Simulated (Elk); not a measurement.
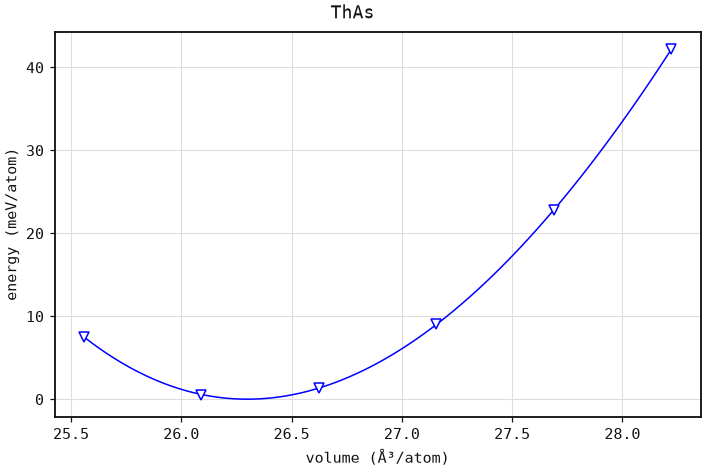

The picture above shows the energy against volume for ThAs, space group Fm-3m (No. 225).

The given structure:
```
CELL_PARAMETERS angstrom
0.00000 2.98600 2.98600
2.98600 0.00000 2.98600
2.98600 2.98600 0.00000
ATOMIC_POSITIONS crystal
Th 0.00000 0.00000 0.00000
As 0.50000 0.50000 0.50000
```

Calculation (Elk 11.2.3 (patched build)): all-electron LAPW DFT, no spin polarisation; energies at scaled volumes of the given cell, shape and fractions fixed, counted from the fit's minimum, third-order Birch-Murnaghan fit. Level: PBEsol.

- k mesh: 6×6×6
- occupations: Fermi–Dirac
- smearing width: 0.05 eV
- potentials: APW+lo converged
- program settings: rgkmax 10

How stiff is the solid, and where is its volume at rest?

Answer. A third-order Birch–Murnaghan fit gives V0 = 26.30 Å³/atom, B0 = 109 GPa and B′ = 4.5.

Keep in mind: a known weakness of the program can leave such a cell on a higher state; spin-orbit coupling left out, heavy elements.

The PBEsol equation of state behind this (2 atoms in its input) took 3.1 min on 2 threads of Arm Neoverse V1. The host was shared, so the time is rough.
